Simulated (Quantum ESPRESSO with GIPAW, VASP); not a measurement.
# SiO2 (Quartz): NMR shieldings from two programs

The same structure and functional (PBE) go through two programs with their own PAW files. All values are calculated, scalar-relativistic and without spin-orbit coupling, include the cores, and leave out the macroscopic shape term.

Space group P3_121 (No. 152); atoms are numbered in the order of the file.

```xyz
9
Lattice="4.9158 0.0000 0.0000 -2.4579 4.2572 0.0000 0.0000 0.0000 5.4091" Properties=species:S:1:pos:R:3 pbc="T T T"
Si    1.1545    1.9996    0.0000
Si   -1.3034    2.2576    3.6061
Si    2.6068    0.0000    1.8030
O     3.5384    1.1409    2.4467
O     2.1585    2.4939    4.2497
O     1.6768    0.6224    0.6437
O    -0.7811    3.6348    2.9624
O     1.0805    3.1163    1.1594
O    -0.2994    1.7633    4.7654
```

- VASP 6.6.1: LCHIMAG, datasets Si and O (PBE 64), 560 eV, mesh 5×5×4
- gipaw.x (a patched development version of Quantum ESPRESSO): pslibrary recipes Si n and O n, 55 Ry, mesh 3×3×3

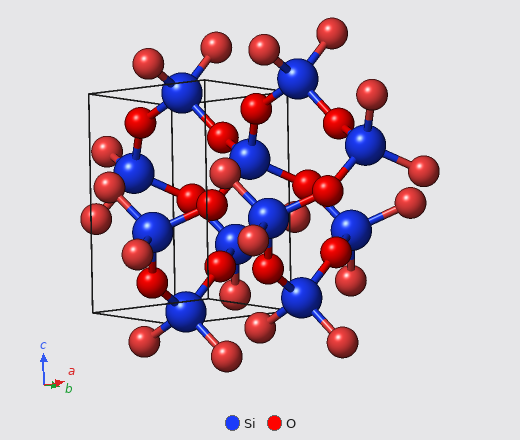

The structure (silicon blue, oxygen red). 2×1×1 cells are drawn. Some periodic images of atoms are drawn too.

Q: What shieldings come out, and where do the programs part?

| site | like atoms | σ VASP (ppm) | σ gipaw.x (ppm) | span VASP | span gipaw.x |
| --- | --- | --- | --- | --- | --- |
| Si1 | 3 | 432.5 | 431.9 | 7.0 | 7.0 |
| O4 | 6 | 208.7 | 210.1 | 76.4 | 75.8 |

VASP and gipaw.x, which both use linear response, differ by -1.4 ppm on O4 and by +0.5 ppm on Si1, the extremes here. VASP's shape term for a sphere would add 8.8 ppm to every site.

Measured cost of this study's runs, whether or not they are used above (PBE, SiO2, 9 atoms), on shared hosts:

| program | run | k-mesh | cutoff | hardware | wall time |
| --- | --- | --- | --- | --- | --- |
| Quantum ESPRESSO's pw.x | SCF | 3×3×3 | 55 Ry | 8 MPI ranks of Arm Neoverse V2 | 36 s |
| Quantum ESPRESSO's gipaw.x | NMR shieldings | 3×3×3 | 55 Ry | 8 MPI ranks of Arm Neoverse V2 | 97 s |
| VASP | NMR shieldings and field gradients | 5×5×4 | 560 eV | 4 MPI ranks of Intel Xeon 6975P-C (Granite Rapids) | not given |

Each time is that of one step. Some steps read the files of earlier runs, which need not all be listed here.

[Logs are printed without paths, hosts, clocks, repeated set-up lines and the standing remarks that a program may print on its own settings, such as how far it seeks lower states.]

[Hosts, paths, dates, database ids (printed as entryN), source tags and the programs' standing remarks are cut or masked in the printed files.]

[This study's Quantum ESPRESSO runs used a patched development version (8.0dev).]
